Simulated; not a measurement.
# LiHO: complex band structure, part 2 of 2

How good a tunnel barrier is LiHO, and along which direction does it leak most?

PBE DFT, plane waves, PAW files (the session's first sound run).

So far, gap on the k-mesh (eV): step 2 (band edges) 4.08.

## Step 5: Decaying states in the gap, plane (001), k-mesh 5×9×9

Level of this step: PBE DFT, plane waves, PAW files; complex bands by layer matching along the plane's normal.

The same for the (001) plane, at (0, 0) and (0.5, 0), to see how the decay depends on direction.

input.yaml reads:

```yaml
crystal:
  lattice:
    - [4.556129, 0.0, 0.0]
    - [0.0, 5.045616, 0.0]
    - [0.0, 2.522808, 2.513497]
  atoms:
    - { symbol: Li, position: [0.5, 0.539927, 0.920146] }
    - { symbol: Li, position: [0.5, 0.039927, 0.920146] }
    - { symbol: H, position: [0.896939, 0.579558, 0.340884] }
    - { symbol: H, position: [0.103061, 0.079558, 0.340884] }
    - { symbol: O, position: [0.689839, 0.541658, 0.416684] }
    - { symbol: O, position: [0.310161, 0.041658, 0.416684] }
kpoints:
  mp_grid: { grid: [5, 9, 9] }
scf:
  occupations: { method: fixed }
hamiltonian:
  xc: pbe
output:
  eigenvalues: true
  transmission:
    leads: [[0, 0]]
    kpoints: [[0.0, 0.0], [0.5, 0.0]]
    e_range: [-1.0, 5.08]
    de: 0.12
```

Launch:

```console
$ dft run input.yaml --threads 2 --pin off --max-ram 4096MiB --backend cpu --events-out ev --progress --plain --runs-dir out
```

Numbers of over 12 decimals in the logs are rounded to 6 here.

The log of the run:

```text
[...]
Crystal: 6 atoms, lattice volume = 57.781 Å³
Basis set: ecut = 420 eV, 1155 PW (Γ)
Bands: 16, of which v1, the nominal top of the filled ones, is band 10 counted from 1 (9 counted from 0)
Symmetry: 4 space group operations
[...]
k-points: 75 of 405 (time reversal used)
[...]
SCF iter   1: F=—  HF=-1580.368326 eV  |F-HF|=—  |Δ(HF+E_count)|=         —  Δρ=1.18e-3  dr2=4.03e-4  ethr=1.77e-3  ⟨swp⟩=4.0  Hψ=5199  notcnv=0  defer=279
[...]
SCF iter   6: F=-1580.367773 eV  HF=-1580.367773 eV  |F-HF|=2.25e-10  |Δ(HF+E_count)|=   2.50e-8  Δρ=1.06e-6  dr2=2.90e-10  ethr=7.54e-11  ⟨swp⟩=6.4  Hψ=5641  notcnv=0
SCF 1 converged in 6 iterations: F = -1580.367773 eV  dr2 = 2.90e-10
[...]
transmission: 4 of 8 steps passed
transmission: 8 of 8 steps passed
SCF converged after 6 iterations
Free energy (F): -1580.367773 eV
[...]
Internal energy: -1580.367773 eV  (E = F + TS)
E sigma→0 (E₀):  -1580.367773 eV
Fermi energy:    -0.353688 eV
[...]
--- Band table (eV; the first three rows and the last of 75) ---
  k-point 0: bands = [... 6 lower, -1.6361, -1.5790, -0.3746, -0.3537, 3.7291, 6.5252, 12.7575, 13.3011, ... 2 higher]
  k-point 1: bands = [... 6 lower, -1.6587, -1.5176, -0.6378, -0.4054, 4.1288, 6.8683, 12.0226, 12.5157, ... 2 higher]
  k-point 2: bands = [... 6 lower, -1.7183, -1.3412, -1.1431, -0.5365, 4.9782, 7.4677, 11.0743, 11.4224, ... 2 higher]
  k-point 74: bands = [... 6 lower, -1.5546, -1.1611, -1.1090, -0.8583, 6.3431, 8.7255, 9.5816, 10.6061, ... 2 higher]
--- Transmission ---
  basis      : 207 plane waves across, 4 finite elements along
  points     : 2, as listed
[...]
crystal 0  : Li2H2O2, at the sites [0, 0], period 2.5135 Å: whole cells are its period
[...]
channels       : 0.000000e0 a spin
[...]
slowest decay  : 0.4351 /Å at (0.0000, 0.0000)
```

Wall time 38 s (2 threads of Arm Neoverse N1, shared host); peak memory 0.5 GiB.

Numbers from this step:

- free energy: -1580.3678 eV
- decay constant at the filling level, zone centre: 0.4351 Å⁻¹
- decay constant at the filling level, slowest listed point: 0.4351 Å⁻¹

K parallel (0, 0); values up to 1.5 1/Å, a degenerate pair printed once or twice; energies at which all values exceed this have no row. Im kz of the slowest decaying states against energy, zero at the highest filled level on the SCF mesh:

```tsv
energy (eV)	decay 1 (Å⁻¹)	decay 2 (Å⁻¹)	decay 3 (Å⁻¹)	decay 4 (Å⁻¹)
-1.000	0.775	0.842	1.01	1.06
-0.520	0.324	0.888	1.07	1.16
-0.040	0.387	0.917	1.08	1.22
0.440	0.306	0.505	0.703	0.934
1.040	0.402	0.572	0.945	0.985
1.520	0.432	0.597	0.898	0.996
2.000	0.435	0.608	0.843	1.05
2.480	0.417	0.607	0.802	1.04
2.960	0.377	0.598	0.763	1.02
3.440	0.306	0.581	0.723	1.00
4.040	0.0851	0.549	0.668	0.974
4.520	0.514	0.618	0.951	1.12
5.000	0.468	0.561	0.926	1.12
```

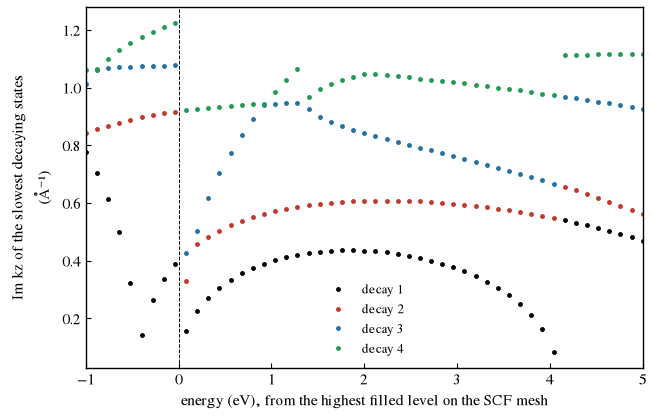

Im kz of the slowest decaying states, plotted against energy.

K parallel (0.5, 0); values up to 1.5 1/Å, a degenerate pair printed once or twice; energies at which all values exceed this have no row. The Im kz of the slowest decaying states by energy, zero at the highest filled level on the SCF mesh:

```tsv
energy (eV)	decay 1 (Å⁻¹)	decay 2 (Å⁻¹)	decay 3 (Å⁻¹)	decay 4 (Å⁻¹)
-1.000	0.338	0.410	0.961	1.25
-0.520	0.489	1.23	1.25	1.40
-0.040	0.304	0.328	0.668	1.21
0.440	0.572	0.650	0.769	1.20
1.040	0.703	0.851	0.853	1.18
1.520	0.752	0.900	0.968	1.13
2.000	0.775	0.936	1.08	1.08
2.480	0.784	0.967	1.03	1.10
2.960	0.783	0.975	0.994	1.00
3.440	0.775	0.816	0.955	1.05
4.040	0.627	0.755	0.908	1.08
4.520	0.468	0.734	0.870	1.09
5.000	0.249	0.706	0.830	1.09
```

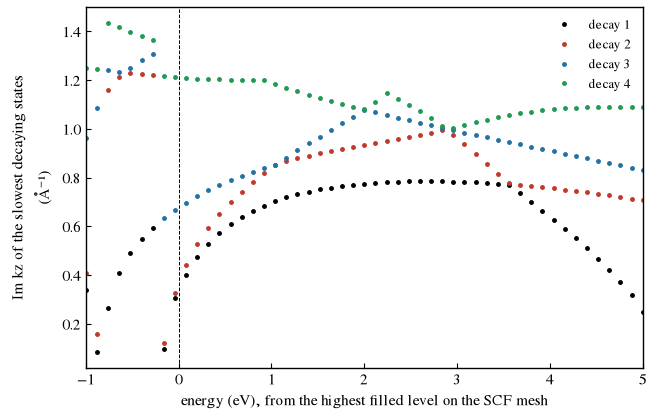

Im kz of the slowest decaying states, plotted against energy.

At the listed wavevectors the last open channel is at -0.04 eV and the next at +4.16 eV on the grid. At +2.00 eV, the grid energy nearest the filling level (the middle of the gap on the SCF mesh), the slowest state at the listed wavevectors decays with κ = 0.435 Å⁻¹, its amplitude falling by e over 2.3 Å; the first such run, plane (100), gave 0.514 Å⁻¹.

## Step 6: Decay over the two-dimensional zone, plane (001), k-mesh 5×9×9

The listed points could miss the slowest state, so one energy near mid-gap is solved on a mesh of 12×14.

Changes to input.yaml since step 5:

```diff
@@ -20,6 +20,2 @@
   eigenvalues: true
-  transmission:
-    leads: [[0, 0]]
-    kpoints: [[0.0, 0.0], [0.5, 0.0]]
-    e_range: [-1.0, 5.08]
-    de: 0.12
+  transmission: { leads: [[0, 0]], kmesh: [12, 14], e_range: [2.04, 2.05], de: 0.05 }
```

The log of the run:

```text
[...]
Crystal: 6 atoms, lattice volume = 57.781 Å³
Basis set: ecut = 420 eV, 1155 PW (Γ)
Bands: 16, of which v1, the nominal top of the filled ones, is band 10 counted from 1 (9 counted from 0)
Symmetry: 4 space group operations
[...]
k-points: 75 of 405 (time reversal used)
[...]
SCF iter   1: F=—  HF=-1580.368326 eV  |F-HF|=—  |Δ(HF+E_count)|=         —  Δρ=1.18e-3  dr2=4.03e-4  ethr=1.77e-3  ⟨swp⟩=4.0  Hψ=5199  notcnv=0  defer=279
[...]
SCF iter   6: F=-1580.367773 eV  HF=-1580.367773 eV  |F-HF|=2.25e-10  |Δ(HF+E_count)|=   2.50e-8  Δρ=1.06e-6  dr2=2.90e-10  ethr=7.54e-11  ⟨swp⟩=6.4  Hψ=5641  notcnv=0
SCF 1 converged in 6 iterations: F = -1580.367773 eV  dr2 = 2.90e-10
[...]
transmission: 32 of 224 steps passed
transmission: 48 of 224 steps passed
[...]
transmission: 224 of 224 steps passed
SCF converged after 6 iterations
Free energy (F): -1580.367773 eV
[...]
Internal energy: -1580.367773 eV  (E = F + TS)
E sigma→0 (E₀):  -1580.367773 eV
Fermi energy:    -0.353688 eV
[...]
--- Band table (eV; the first three rows and the last of 75) ---
  k-point 0: bands = [... 6 lower, -1.6361, -1.5790, -0.3746, -0.3537, 3.7291, 6.5252, 12.7575, 13.3011, ... 2 higher]
  k-point 1: bands = [... 6 lower, -1.6587, -1.5176, -0.6378, -0.4054, 4.1288, 6.8683, 12.0226, 12.5157, ... 2 higher]
  k-point 2: bands = [... 6 lower, -1.7183, -1.3412, -1.1431, -0.5365, 4.9782, 7.4677, 11.0743, 11.4224, ... 2 higher]
  k-point 74: bands = [... 6 lower, -1.5546, -1.1611, -1.1090, -0.8583, 6.3431, 8.7255, 9.5816, 10.6061, ... 2 higher]
--- Transmission ---
  basis      : 207 plane waves across, 4 finite elements along
  points     : 56, standing for a mesh of 12 x 14
[...]
crystal 0  : Li2H2O2, at the sites [0, 0], period 2.5135 Å: whole cells are its period
[...]
channels       : 0.000000e0 a spin
[...]
slowest decay  : 0.4345 /Å at (0.0000, 0.0000)
```

The job ended after 74 s (2 threads; peak memory 0.49 GiB; 2.4 min of CPU time).

This step gave:

```
least decay constant on the mesh : 0.4345 Å⁻¹
```

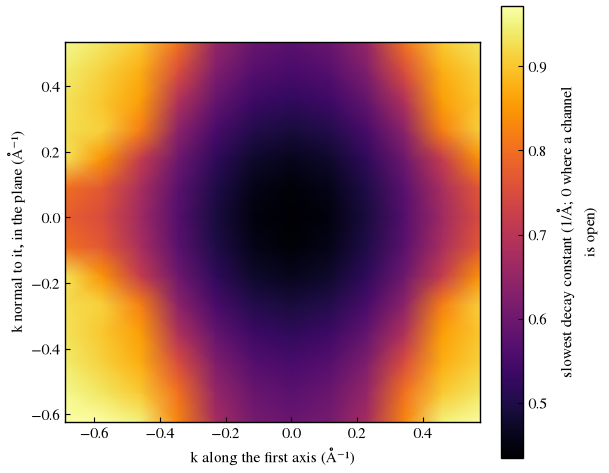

Slowest decay constant (1/Å; 0 where a channel is open) over k1 and k2. At 2.0400 eV from the Fermi level.

The least value on the mesh is 0.434 Å⁻¹ at +2.04 eV. At that energy the listed points give about 0.434 Å⁻¹ by interpolation, so the mesh holds no clearly slower state.

## Step 7: Band edges at another level

The geometry of step 2 again, with the functional changed.

Total energies of two functionals don't compare.

This step: LDA DFT, plane waves, PAW files.

The edges again with LDA, at the same atoms.

input.yaml reads:

```yaml
crystal:
  lattice:
    - [4.556129, 0.0, 0.0]
    - [0.0, 2.522808, 2.513497]
    - [0.0, -2.522808, 2.513497]
  atoms:
    - { symbol: Li, position: [0.5, 0.460073, 0.460073] }
    - { symbol: Li, position: [0.5, 0.960073, 0.960073] }
    - { symbol: H, position: [0.103061, 0.420442, 0.920442] }
    - { symbol: H, position: [0.896939, 0.920442, 0.420442] }
    - { symbol: O, position: [0.310161, 0.458342, 0.958342] }
    - { symbol: O, position: [0.689839, 0.958342, 0.458342] }
kpoints:
  mp_grid: { grid: [5, 6, 6] }
  band_path: { path: [VBM, CBM], npoints: 30 }
scf:
  occupations: { method: fixed }
hamiltonian:
  xc: lda
output:
  eigenvalues: true
```

The log of the run:

```text
[...]
Crystal: 6 atoms, lattice volume = 57.781 Å³
Basis set: ecut = 420 eV, 1155 PW (Γ)
Bands: 16, of which v1, the nominal top of the filled ones, is band 10 counted from 1 (9 counted from 0)
Symmetry: 4 space group operations
[...]
k-points: 39 of 180 (time reversal used)
[...]
SCF iter   1: F=—  HF=-1549.439032 eV  |F-HF|=—  |Δ(HF+E_count)|=         —  Δρ=1.17e-2  dr2=6.41e-2  ethr=1.77e-3  ⟨swp⟩=4.5  Hψ=2501  notcnv=0  defer=146
[...]
SCF iter   7: F=-1549.410214 eV  HF=-1549.410214 eV  |F-HF|=2.31e-9  |Δ(HF+E_count)|=   1.11e-7  Δρ=2.73e-6  dr2=3.10e-9  ethr=5.00e-10  ⟨swp⟩=7.6  Hψ=2464  notcnv=0
SCF 1 converged in 7 iterations: F = -1549.410214 eV  dr2 = 3.10e-9
[...]
NSCF: frozen V_eff on 52 k-points
[...]
SCF converged after 7 iterations
Free energy (F): -1549.410214 eV
[...]
Internal energy: -1549.410214 eV  (E = F + TS)
E sigma→0 (E₀):  -1549.410214 eV
Fermi energy:    -0.690857 eV
[...]
--- Band table (eV; the first three rows and the last of 39) ---
  k-point 0: bands = [... 6 lower, -2.0197, -1.9592, -0.7131, -0.6909, 3.1071, 5.8485, 12.0474, 12.7314, ... 2 higher]
  k-point 1: bands = [... 6 lower, -2.0523, -1.8672, -1.0158, -0.7629, 3.5765, 6.2456, 10.7959, 12.6821, ... 2 higher]
  k-point 2: bands = [... 6 lower, -2.0942, -1.6107, -1.5861, -0.9576, 4.6845, 6.8867, 9.3416, 11.6107, ... 2 higher]
  k-point 38: bands = [... 6 lower, -1.9168, -1.9000, -1.5259, -1.5223, 7.5322, 7.5751, 8.7770, 8.9619, ... 2 higher]
```

Elapsed: 20 s, on 2 threads; peak memory 0.31 GiB.

This step gave:

- free energy: -1549.4102 eV
- Fermi energy: -0.6909 eV
- gap on the k-mesh: 3.798 eV
- gap on path: 3.798 eV, by band count; negative where bands overlap
- direct gap on path: 3.798 eV

Levels at VBM (eV): -4.70, -3.58, -1.33, -1.27, -0.02, 0.00, 3.80, 6.54.

The searched edges give 3.80 eV, as on the mesh.

Between step 2 and this run (LDA) the value for the gap on the k-mesh moves from 4.08 eV to 3.80 eV.

## Step 8: Complex bands at another level

This step: LDA DFT, plane waves, PAW files; complex bands by layer matching along the plane's normal.

The complex bands at that level, over its own gap, at (0, 0) and (0.5, 0).

input.yaml reads:

```yaml
crystal:
  lattice:
    - [3.5612115037, 0.0, 0.0]
    - [-0.01316772, 3.5611871595, 0.0]
    - [0.0, 0.0, 4.556129]
  atoms:
    - { symbol: Li, position: [0.539927, 0.539927, 0.5] }
    - { symbol: Li, position: [0.039927, 0.039927, 0.5] }
    - { symbol: H, position: [0.579558, 0.079558, 0.103061] }
    - { symbol: H, position: [0.079558, 0.579558, 0.896939] }
    - { symbol: O, position: [0.541658, 0.041658, 0.310161] }
    - { symbol: O, position: [0.041658, 0.541658, 0.689839] }
kpoints:
  mp_grid: { grid: [6, 6, 5] }
scf:
  occupations: { method: fixed }
hamiltonian:
  xc: lda
output:
  eigenvalues: true
  transmission:
    leads: [[0, 0]]
    kpoints: [[0.0, 0.0], [0.5, 0.0]]
    e_range: [-1.0, 4.8]
    de: 0.12
```

The log of the run:

```text
[...]
Crystal: 6 atoms, lattice volume = 57.781 Å³
Basis set: ecut = 420 eV, 1155 PW (Γ)
Bands: 16, of which v1, the nominal top of the filled ones, is band 10 counted from 1 (9 counted from 0)
Symmetry: 4 space group operations
[...]
k-points: 39 of 180 (time reversal used)
[...]
SCF iter   1: F=—  HF=-1549.439326 eV  |F-HF|=—  |Δ(HF+E_count)|=         —  Δρ=1.17e-2  dr2=6.41e-2  ethr=1.77e-3  ⟨swp⟩=4.7  Hψ=2550  notcnv=0  defer=145
[...]
SCF iter   7: F=-1549.410214 eV  HF=-1549.410214 eV  |F-HF|=2.73e-9  |Δ(HF+E_count)|=   1.13e-7  Δρ=2.88e-6  dr2=3.61e-9  ethr=5.00e-10  ⟨swp⟩=7.7  Hψ=2454  notcnv=0
SCF 1 converged in 7 iterations: F = -1549.410214 eV  dr2 = 3.61e-9
[...]
transmission: 6 of 12 steps passed
transmission: 12 of 12 steps passed
SCF converged after 7 iterations
Free energy (F): -1549.410214 eV
[...]
Internal energy: -1549.410214 eV  (E = F + TS)
E sigma→0 (E₀):  -1549.410214 eV
Fermi energy:    -0.690854 eV
[...]
--- Band table (eV; the first three rows and the last of 39) ---
  k-point 0: bands = [... 6 lower, -2.0197, -1.9592, -0.7131, -0.6909, 3.1071, 5.8485, 12.0474, 12.7314, ... 2 higher]
  k-point 1: bands = [... 6 lower, -1.9699, -1.9385, -0.7646, -0.7463, 3.4573, 6.2858, 11.5619, 11.6361, ... 2 higher]
  k-point 2: bands = [... 6 lower, -1.8846, -1.8772, -0.8602, -0.8489, 4.0597, 7.2898, 10.3594, 11.1022, ... 2 higher]
  k-point 38: bands = [... 6 lower, -1.9168, -1.9000, -1.5259, -1.5223, 7.5322, 7.5751, 8.7770, 8.9619, ... 2 higher]
--- Transmission ---
  basis      : 109 plane waves across, 6 finite elements along
  points     : 2, as listed
[...]
crystal 0  : H2O2Li2, at the sites [0, 0], period 4.5561 Å: whole cells are its period
[...]
channels       : 0.000000e0 a spin
[...]
slowest decay  : 0.4959 /Å at (0.0000, 0.0000)
```

It took 17 s on 2 threads; peak memory 0.34 GiB.

Numbers from this step:

```
level to which the leads are filled                       : 1.899 eV from the Fermi level
decay constant at the filling level, zone centre          : 0.4959 Å⁻¹
decay constant at the filling level, slowest listed point : 0.4959 Å⁻¹
```

K parallel (0, 0); values up to 1.5 1/Å, a degenerate pair printed once or twice; energies at which all values exceed this have no row. Table of Im kz of the slowest decaying states by energy, zero at the highest filled level on the SCF mesh:

```tsv
energy (eV)	decay 1 (Å⁻¹)	decay 2 (Å⁻¹)	decay 3 (Å⁻¹)	decay 4 (Å⁻¹)
-1.000	0.340	0.382	0.513	0.888
-0.520	0.403	0.416	0.552	0.876
-0.040	0.551	0.862	-	-
0.440	0.591	0.616	0.844	-
1.040	0.554	0.807	0.840	0.848
1.520	0.524	0.790	0.953	0.971
2.000	0.485	0.762	1.05	1.08
2.480	0.434	0.731	1.15	1.19
2.960	0.363	0.696	1.32	1.33
3.440	0.250	0.656	1.32	1.33
4.040	0.598	1.31	1.32	1.37
4.520	0.544	1.30	1.30	1.34
```

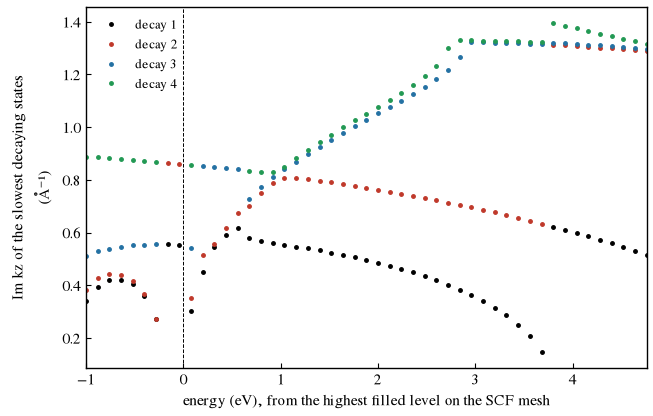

Im kz of the slowest decaying states against energy.

K parallel (0.5, 0); values up to 1.5 1/Å, a degenerate pair printed once or twice; energies at which all values exceed this have no row. Im kz of the slowest decaying states against energy, zero at the highest filled level on the SCF mesh:

```tsv
energy (eV)	decay 1 (Å⁻¹)	decay 2 (Å⁻¹)	decay 3 (Å⁻¹)	decay 4 (Å⁻¹)
-1.000	0.967	-	-	-
-0.520	0.183	0.183	0.664	1.50
-0.040	0.603	0.603	0.990	1.42
0.440	0.721	0.721	1.09	1.33
1.040	0.826	1.16	1.23	-
1.520	0.889	1.14	1.18	-
2.000	0.933	1.06	1.20	-
2.480	0.961	0.993	1.20	-
2.960	0.929	0.973	1.20	1.20
3.440	0.868	0.972	1.19	-
4.040	0.793	0.793	0.957	1.18
4.520	0.732	0.935	1.17	-
```

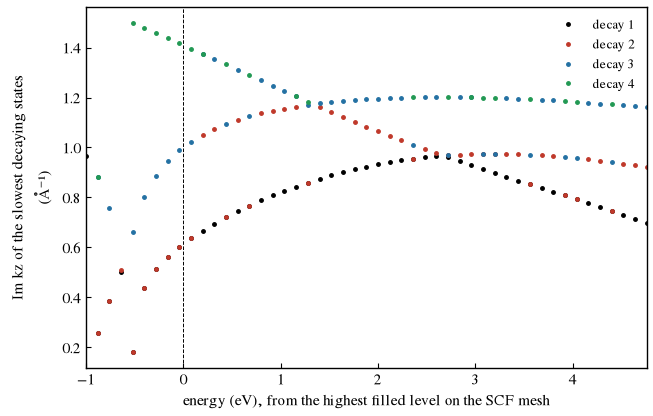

Im kz of the slowest decaying states against energy.

At the listed wavevectors the last open channel is at -0.04 eV and the next at +3.80 eV on the grid. At +1.88 eV, the grid energy nearest the filling level (the middle of the gap on the SCF mesh), the slowest state at the listed wavevectors decays with κ = 0.496 Å⁻¹, its amplitude falling by e over 2.0 Å; the first such run, plane (100), gave 0.514 Å⁻¹.

## Step 9: A repeat with changed settings

This step: PBE DFT, plane waves, PAW files; complex bands by layer matching along the plane's normal; changed: output.transmission.kpoints = null, output.transmission.kmesh = [8, 8, 1], scf.max_iter = 80.

This run repeats an earlier one, its twin (the complex run, plane (100)), with three settings changed (output.transmission.kpoints, scf.max_iter, output.transmission.kmesh; files written aside). The setting was drawn as a possible misstep, on purpose. Where the input is shown as a difference, that is against the step before, not the twin.

Changes to input.yaml since step 8:

```diff
@@ -16,4 +16,5 @@
   occupations: { method: fixed }
+  max_iter: 80
 hamiltonian:
-  xc: lda
+  xc: pbe
 output:
@@ -22,4 +23,4 @@
     leads: [[0, 0]]
-    kpoints: [[0.0, 0.0], [0.5, 0.0]]
-    e_range: [-1.0, 4.8]
+    e_range: [-1.0, 5.08]
     de: 0.12
+    kmesh: [8, 8, 1]
```

The log of the run:

```text
Error: YAML parse error: error: line 26 column 5: invalid length 3, expected a tuple of size 2
  --> <input>:26:5
   |
24 |     e_range: [-1.0, 5.08]
25 |     de: 0.12
26 |     kmesh: [8, 8, 1]
   |     ^ invalid length 3, expected a tuple of size 2
```

Elapsed: 0.03 s, on 2 threads; peak memory 0.04 GiB.

The input was rejected at the start.

The program's message: “Error: YAML parse error: error: line 26 column 5: invalid length 3, expected a tuple of size 2”

The change that led to it: output.transmission.kpoints = null and output.transmission.kmesh = [8, 8, 1].

## Step 10: What came out

```yaml
band_gap: 4.08 eV
least_decay_constant_at_mid_gap_normal_to_100: 0.514 Å⁻¹
least_decay_constant_at_mid_gap_normal_to_001: 0.435 Å⁻¹
least_decay_constant_on_a_mesh_normal_to_100: 0.510 Å⁻¹
least_decay_constant_on_a_mesh_normal_to_001: 0.434 Å⁻¹
least_decay_constant_lda: 0.496 Å⁻¹
```

In words: With PBE, the slowest decay at the wavevectors tried is κ = 0.435 Å⁻¹, normal to (001). Through such a film the transmission near mid-gap falls as exp(−2κd), a factor of ten every 2.6 Å. The decay depends on direction: 1.2 times faster normal to (100). A free electron under a barrier of half the gap would need a mass of 0.35 mₑ to decay at this rate. With LDA the gap goes from 4.08 to 3.80 eV and the decay constant, over the first 2 listed wavevectors, from 0.514 to 0.496 Å⁻¹. A semilocal functional narrows gaps, so real decay constants are likely larger.

[Logs are printed without paths, hosts, clocks, repeated set-up lines and the standing remarks that a program may print on its own settings, such as how far it seeks lower states.]

[Hosts, paths, dates, database ids (printed as entryN), source tags and the programs' standing remarks are cut or masked in the printed files.]
